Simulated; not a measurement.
## NbMoW: single-point calculation

NbMoW (Fmm2, 3 atoms in the cell), computed with DFT, PBE, plane waves, PAW, spin-orbit coupling, Ueff = 6 eV on Mo d.

The structure derives from a Materials Project entry. Figures and captions count atoms from 1; the log counts them from 0 in places.

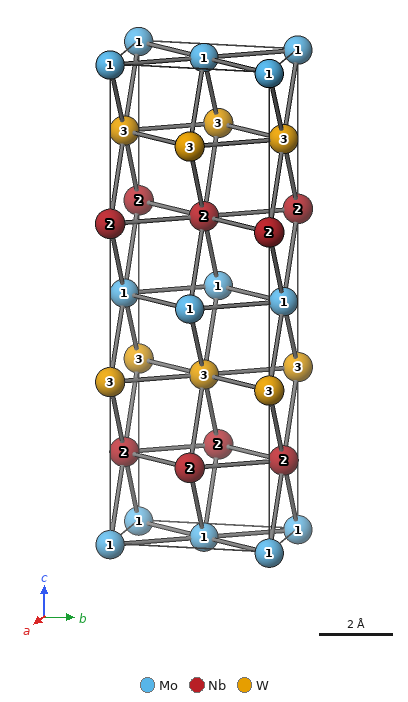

*The structure as given in the input (ball-and-stick view of the cell 4 times as large as that of the calculation, set on its symmetry axes, seen slightly off an axis; atoms are numbered from 1 in the order of the input). An atom can appear more than once, as a periodic image.*

Near neighbours in the periodic cell (some may lie outside the picture): Mo has 4 Mo at 2.78 Å, 2 Nb at 2.80 Å and 2 W at 2.71 Å; Nb has 2 Mo at 2.80 Å, 4 Nb at 2.78 Å and 2 W at 2.81 Å; W has 2 Mo at 2.71 Å, 2 Nb at 2.81 Å and 4 W at 2.78 Å.

Input file
```yaml
crystal:
  lattice:
    - [0.0, 2.277454217, 6.8022675868]
    - [1.6026488244, 0.0, 6.8022675868]
    - [1.6026488244, 2.277454217, 0.0]
  atoms:
    - { symbol: Mo, position: [0.0026349148, 0.0026349148, 0.9973650852] }
    - { symbol: Nb, position: [0.3337035157, 0.3337035157, 0.6662964843] }
    - { symbol: W, position: [0.6636605795, 0.6636605795, 0.3363394205] }
basis:
  ecutwfc: 420
  ecutrho_ratio: 4
kpoints:
  mp_grid: { grid: [10, 10, 10] }
hamiltonian:
  xc: pbe
  hubbard: { sites: [{ species: Mo, l: d, u_eff: 6.0 }], double_counting: amf }
scf:
  occupations: { method: gaussian, width: 0.05 }
  lower_state_search: standard
output:
  forces: true
  stress: true
magnetization:
  noncollinear: true
  spin_orbit: true
```

Run on 4 threads of Intel Xeon (Granite Rapids), 192 GiB of memory available, shared host.

Run as:
```bash
dft run input.yaml --threads 4 --pin off --max-ram 9216MiB --backend cpu --events-out ev --progress --plain --runs-dir out
```

Output
```
basis.fft_grid_basis auto: the FFT boxes are laid along the combinations [[1, -1, 0], [0, 1, 0], [0, 0, 1]] of the cell's own vectors, 2.785, 6.989 and 2.785 Å long. The dense box has 20×48×20 points. Along the cell's own vectors, as sized, it would have 48×48×20, 2.40 times as many. basis.fft_grid_basis: typed keeps the cell's own vectors: state it where this run's energies or levels are differenced outside the engine with another run's, or held beside a run that keeps those vectors.
Mo: projections on atomic orbitals take those of the free atom [Ar 3d10] 4s2 4p6 4d5 5s1, of charge +0.00 (hamiltonian.pseudopotentials.projection_atoms); the dataset's partial waves leave at most 3.4e-8 of an orbital's norm unspanned inside its sphere
Nb: projections on atomic orbitals take those of the free atom [Ar 3d10] 4s2 4p6 4d4 5s1, of charge +0.00 (hamiltonian.pseudopotentials.projection_atoms); the dataset's partial waves leave at most 2.8e-8 of an orbital's norm unspanned inside its sphere
W: projections on atomic orbitals take those of the free atom [Kr 4d10 4f14] 5s2 5p6 5d4 6s2, of charge +0.00 (hamiltonian.pseudopotentials.projection_atoms); the dataset's partial waves leave at most 1.4e-6 of an orbital's norm unspanned inside its sphere
Engine: dft, x86_64-unknown-linux-gnu
Pseudopotentials: kind: paw_fr
Pseudopotential: Mo, paw_fr, valence charge 14, recommended cutoff 420 eV (normal), Mo.paw#standard-fr
Pseudopotential: Nb, paw_fr, valence charge 13, recommended cutoff 420 eV (normal), Nb.paw#standard-fr
Pseudopotential: W, paw_fr, valence charge 14, recommended cutoff 420 eV (normal), W.paw#standard-fr
Functional definition: PBE
  parameter kappa = 0.804
  parameter beta = 0.06672455060314922
  exchange = pbe_x(kappa = kappa, mu = beta*pi^2/3)
  correlation = pbe_c(beta = beta)
non-collinear run that drives no moment, with spin-orbit: no starting moment large enough to seed its density (crystal.atoms[].spin), no starting occupations that ask for one, no magnetisation constraint and no magnetic field, so the semilocal B_xc is pinned to zero
Crystal: 3 atoms, lattice volume = 49.656 Å³
Basis set: ecut = 420 eV, 965 PW (Γ), FFT grids on a1−a2, a2, a3, exchange–correlation on 40×96×40 points (8 copies of the dense FFT grid, shifted against one another)
Bands: 50, of which v1, the nominal top of the filled ones, is band 41 counted from 1 (40 counted from 0)
Symmetry: 4 space group operations + 4 with time reversal
Magnetic group: BNS 42.220 (UNI 318), of the structure as read, at distance tolerance 3.7e-5 Å
k-points: 171 of 1000 (time reversal used)
Projection manifold: j_resolved (fully-relativistic pseudo-atomic orbitals)
Non-local potential: Mo, projectors of the file, l = 0: 3, l = 1: 4, l = 2: 4, l = 3: 2
Non-local potential: Nb, projectors of the file, l = 0: 3, l = 1: 4, l = 2: 4, l = 3: 2
Non-local potential: W, projectors of the file, l = 0: 3, l = 1: 4, l = 2: 4, l = 3: 2
PAW form: soft (Blöchl's): semilocal exchange-correlation on the pseudo side does not see the compensation charge
PAW one-centre angular grid: Mo, 590 points (default); XC on 64 Gauss nodes
PAW one-centre angular grid: Nb, 590 points (default); XC on 64 Gauss nodes
PAW one-centre angular grid: W, 590 points (default); XC on 64 Gauss nodes
Initial density: superposition of atomic densities (chi_scale 0.1, normalization cell, long waves kept (reshape's long-wave potential 0.12 eV rms))
Initial wavefunctions: pseudopotential atomic-orbital guess
Functional: x = pbe(κ = 0.804, μ = 0.2195149727645171), c = pbe(β = 0.06672455060314922)
SCF iter   1: F=—  HF=-19927.308824 eV  |F-HF|=—  |Δ(HF+E_count)|=         —  Δρ=1.69e-1  dr2=7.85e1  dr2_m=0.00e0 (ungated)  ethr=3.10e-3  |M|=0.00e0 ∫|m|=0.00e0 μB  |m|>n=0.0e0 m-floor=0.0e0 τ_xc=0.0e0  β_m=0.30  ⟨swp⟩=5.9  Hψ=39861  notcnv=0  defer=9
preconditioner: auto → Kerker (q_TF=auto, 2.643 Å⁻¹)  [metal: Δε(μ)=0.008 eV  Ē_g=4.853 eV  σ=0.050 eV  W_gap=0.09  n_scr=12 (ndim 8)  ℏωp=21.7 eV  f_vac=0.000  D(μ)=1.81/eV (n_scr^D=12)]
spin=Noncollinear: Kerker preconditioning applied to the charge; magnetization (m_x, m_y, m_z) channels mix plain (no charge-response kernel on spin).
SCF iter   2: F=—  HF=-19922.383778 eV  |F-HF|=—  |Δ(HF+E_count)|=    4.93e0  Δρ=8.78e-2  dr2=1.94e1  dr2_m=0.00e0 (ungated)  ethr=3.10e-3  |M|=0.00e0 ∫|m|=0.00e0 μB  |m|>n=0.0e0 m-floor=0.0e0 τ_xc=0.0e0  β_m=0.42  ⟨swp⟩=3.0  Hψ=17316  notcnv=0  defer=628
SCF iter   3: F=—  HF=-19920.617402 eV  |F-HF|=—  |Δ(HF+E_count)|=    1.77e0  Δρ=3.55e-2  dr2=1.89e0  dr2_m=0.00e0 (ungated)  ethr=3.10e-3  |M|=0.00e0 ∫|m|=0.00e0 μB  |m|>n=0.0e0 m-floor=0.0e0 τ_xc=0.0e0  β_m=0.62  ⟨swp⟩=4.0  Hψ=17888  notcnv=0  defer=646
SCF iter   4: F=—  HF=-19920.487007 eV  |F-HF|=—  |Δ(HF+E_count)|=   1.30e-1  Δρ=1.34e-2  dr2=1.20e-1  dr2_m=0.00e0 (ungated)  ethr=3.10e-3  |M|=0.00e0 ∫|m|=0.00e0 μB  |m|>n=0.0e0 m-floor=0.0e0 τ_xc=0.0e0  β_m=0.77  ⟨swp⟩=3.3  Hψ=14150  notcnv=0  defer=650
SCF iter   5: F=—  HF=-19920.506010 eV  |F-HF|=—  |Δ(HF+E_count)|=   1.90e-2  Δρ=5.82e-3  dr2=3.66e-2  dr2_m=0.00e0 (ungated)  ethr=2.92e-4  |M|=0.00e0 ∫|m|=0.00e0 μB  |m|>n=0.0e0 m-floor=0.0e0 τ_xc=0.0e0  β_m=0.80  ⟨swp⟩=3.1  Hψ=13837  notcnv=0  defer=633
SCF iter   6: F=—  HF=-19920.520362 eV  |F-HF|=—  |Δ(HF+E_count)|=   1.44e-2  Δρ=2.91e-3  dr2=6.80e-3  dr2_m=0.00e0 (ungated)  ethr=8.93e-5  |M|=0.00e0 ∫|m|=0.00e0 μB  |m|>n=0.0e0 m-floor=0.0e0 τ_xc=0.0e0  β_m=0.90  ⟨swp⟩=3.2  Hψ=12400  notcnv=0  defer=636
SCF iter   7: F=—  HF=-19920.525235 eV  |F-HF|=—  |Δ(HF+E_count)|=   4.87e-3  Δρ=1.17e-3  dr2=8.77e-4  dr2_m=0.00e0 (ungated)  ethr=1.66e-5  |M|=0.00e0 ∫|m|=0.00e0 μB  |m|>n=0.0e0 m-floor=0.0e0 τ_xc=0.0e0  β_m=0.95  ⟨swp⟩=2.1  Hψ=11079  notcnv=0  defer=635
SCF iter   8: F=—  HF=-19920.526858 eV  |F-HF|=—  |Δ(HF+E_count)|=   1.62e-3  Δρ=5.51e-4  dr2=2.64e-4  dr2_m=0.00e0 (ungated)  ethr=2.14e-6  |M|=0.00e0 ∫|m|=0.00e0 μB  |m|>n=0.0e0 m-floor=0.0e0 τ_xc=0.0e0  β_m=0.97  ⟨swp⟩=2.4  Hψ=14116  notcnv=0  defer=633
SCF iter   9: F=—  HF=-19920.527918 eV  |F-HF|=—  |Δ(HF+E_count)|=   1.06e-3  Δρ=2.68e-4  dr2=2.68e-5  dr2_m=0.00e0 (ungated)  ethr=6.44e-7  |M|=0.00e0 ∫|m|=0.00e0 μB  |m|>n=0.0e0 m-floor=0.0e0 τ_xc=0.0e0  β_m=0.99  ⟨swp⟩=3.0  Hψ=13348  notcnv=0  defer=633
SCF iter  10: F=—  HF=-19920.528470 eV  |F-HF|=—  |Δ(HF+E_count)|=   5.52e-4  Δρ=1.88e-4  dr2=1.48e-5  dr2_m=0.00e0 (ungated)  ethr=6.53e-8  |M|=0.00e0 ∫|m|=0.00e0 μB  |m|>n=0.0e0 m-floor=0.0e0 τ_xc=0.0e0  β_m=0.99  ⟨swp⟩=3.1  Hψ=17361  notcnv=0  defer=633
SCF iter  11: F=—  HF=-19920.528671 eV  |F-HF|=—  |Δ(HF+E_count)|=   2.01e-4  Δρ=1.16e-4  dr2=3.08e-6  dr2_m=0.00e0 (ungated)  ethr=3.61e-8  |M|=0.00e0 ∫|m|=0.00e0 μB  |m|>n=0.0e0 m-floor=0.0e0 τ_xc=0.0e0  β_m=1.00  ⟨swp⟩=3.1  Hψ=17282  notcnv=0  defer=633
SCF iter  12: F=—  HF=-19920.528718 eV  |F-HF|=—  |Δ(HF+E_count)|=   4.69e-5  Δρ=4.56e-5  dr2=5.88e-7  dr2_m=0.00e0 (ungated)  ethr=7.52e-9  |M|=0.00e0 ∫|m|=0.00e0 μB  |m|>n=0.0e0 m-floor=0.0e0 τ_xc=0.0e0  β_m=1.00  ⟨swp⟩=3.2  Hψ=17460  notcnv=0  defer=634
SCF iter  13: F=-19920.528721 eV  HF=-19920.528720 eV  |F-HF|=3.73e-8  |Δ(HF+E_count)|=   2.98e-6  Δρ=1.05e-5  dr2=4.58e-8  dr2_m=0.00e0 (ungated)  ethr=2.44e-10  |M|=0.00e0 ∫|m|=0.00e0 μB  |m|>n=0.0e0 m-floor=0.0e0 τ_xc=0.0e0  ⟨swp⟩=10.7  Hψ=47949  notcnv=0
SCF 1 converged in 13 iterations: F = -19920.528721 eV  dr2 = 4.58e-8
  greatest PAW one-centre occupation: 1.000 electrons in one spin orbital (limit 2), on the W atom at site 2 (counted from 0), in its partial waves of l = 0
```

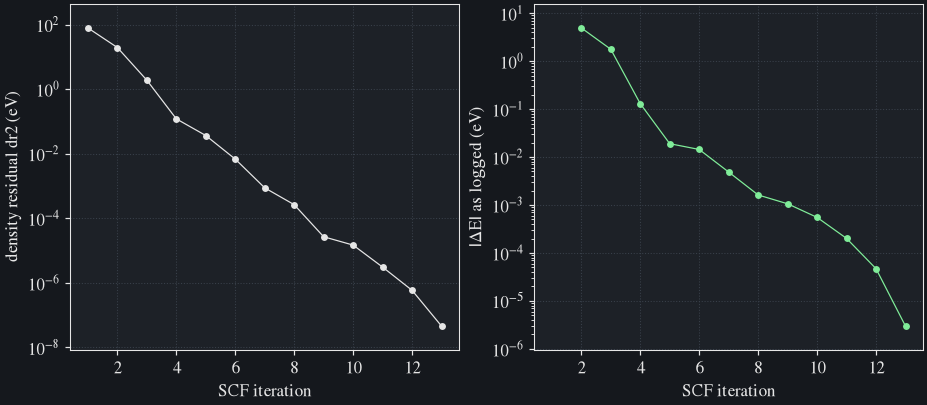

*Convergence of the self-consistent field: density residual dr2 and size of the energy change against the SCF iteration.*

The residual falls at every step.

```
SCF converged after 13 iterations
Magnetization: |M| = 0.0000 μB,  M = (+0.0000, +0.0000, +0.0000) μB
Absolute magnetization: 0.0000 μB (∫|m|)
  site 0: m = (+0.0000, +0.0000, +0.0000) μB, |m| = 0.0000 μB  (R = 1.12 Å)
  site 1: m = (+0.0000, +0.0000, +0.0000) μB, |m| = 0.0000 μB  (R = 1.15 Å)
  site 2: m = (+0.0000, +0.0000, +0.0000) μB, |m| = 0.0000 μB  (R = 1.12 Å)
Free energy (F): -19920.528721 eV
Harris-Foulkes:  -19920.528720 eV  (|F-HF|=3.73e-8)
Internal energy: -19920.526853 eV  (E = F + TS)
E sigma→0 (E₀):  -19920.527787 eV
Entropy (-TS):   -0.001867 eV (-0.622 meV/atom)
Fermi energy:    20.050100 eV
--- Per-component energies (eV) ---
  E_band       = -216.530515
  E_kinetic    = 1286.542689
  E_local      = -2122.111237  (includes V_loc(G=0)·N_el)
  E_nonlocal   = 258.396756
  E_hartree    = 709.600479
  E_xc         = -625.990115
  E_vxc        = -681.095070  (∫ρ·V_xc dr)
  E_hubbard    = -0.961648  (on-site DFT+U / exact-exchange correction)
  E_vhub       = -1.923275  (the Hubbard potential's part of the band-sum identity)
  E_paw        = -14859.901663  (= ΣΔE_a)
  E_vpaw       = -375.542549  (= ΣTr[D̂ρ^β])
  E_aug_tail   = -0.000016  (compensation charges beyond the density's cutoff)
  E_ewald      = -4566.102098
  E_smearing   = -0.001867  (= −TS)
  E_closure    = -0.000000  (closes the sum)
  Σ components = -19920.528721   (vs F -19920.528721, Δ=0.00e0)
DFT+U double counting: amf (around mean field; hamiltonian.hubbard.double_counting)
--- Hubbard shell moments (per corrected site; Tr N, ν in electrons; μ in μ_B) ---
  shell 0: Tr N=5.2417  μ_S=(+0.0000, -0.0000, +0.0000)  μ_L=(-0.0000, +0.0000, +0.0000)  μ=(-0.0000, +0.0000, +0.0000)  ν=0.1734 along (-0.000, -0.000, +1.000)
--- Forces (eV/Å), atoms counted from 1 ---
  atom   1  Mo     0.00000000     0.00000000    -0.04020673
  atom   2  Nb     0.00000000     0.00000000     0.00512855
  atom   3  W      0.00000000     0.00000000     0.03502761
  max |Σ_I F_I| component: 5.06e-5 eV/Å
--- Stress (GPa, compression-positive) ---
        4.846251       0.000000       0.000000
        0.000000       4.758566       0.000000
        0.000000       0.000000       4.485524
  P = ⅓ Tr σ = 4.6968 GPa (46.968 kbar)
Occupation matrices written to [file]
```

Results in brief

| quantity | value |
| --- | --- |
| outcome | converged |
| space group (tolerance 0.01 Å) | Fmm2 (42) |
| electrons treated | 41 |
| free energy | −19920.5287 eV |
| Fermi energy | 20.050 eV |
| net moment of the cell | 0.00 μB |
| integrated absolute moment | 0.00 μB |
| pressure | 4.70 GPa |
| largest force (length of the vector) | 0.040 eV/Å |
| wall time | 25 s (CPU time 99 s) |
| peak memory | 1.7 GiB |

Notes

Settings chosen away from the usual ones: scf.lower_state_search = "standard", hamiltonian.hubbard = {"sites": [{"species": "Mo", "l": "d", "u_eff": 6.0}], "double_counting": "amf"}.
